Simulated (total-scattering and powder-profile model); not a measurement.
# TiAl₂O₅: G(r) from the crystal structure

TiAl₂O₅ in the orthorhombic space group Cmcm, with a = 3.592 Å, b = 9.343 Å and c = 9.666 Å (computed by DFT). G(r) = 4πr(ρ(r) − ρ₀) was simulated for X-rays from the atoms' positions and thermal motion, cut at Q = 25 Å⁻¹ as a measurement would be.

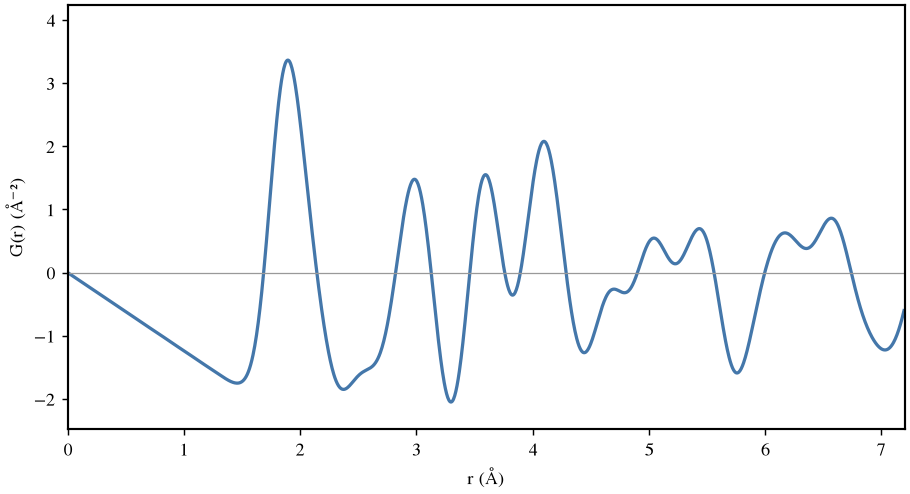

The first peak, at 1.89 Å, comes from Al–O pairs: in the structure Al has six O neighbours at 1.83 to 2.07 Å. Ti–O pairs at 1.84 to 1.95 Å and Ti–O pairs at 2.14 Å lie under the same peak or beside it. Next come O–O pairs at 2.40 to 2.58 Å. Below the first distance there are no pairs, so G(r) falls along −4πρ₀r, here with ρ₀ = 0.099 atoms/Å³. With X-rays a pair counts by the product of its electrons: Ti–Ti weighs 7.6 times as much as O–O.

```
 pair  distance (Å)  neighbours per first atom
 Al–O  1.83 to 2.07                          6
 Ti–O  1.84 to 1.95                          4
 Ti–O          2.14                          2
  O–O  2.40 to 2.58                          4
Al–Al  2.84 to 2.93                          3
  O–O  2.85 to 3.14                        6.4
Ti–Al  2.98 to 3.07                          6
```
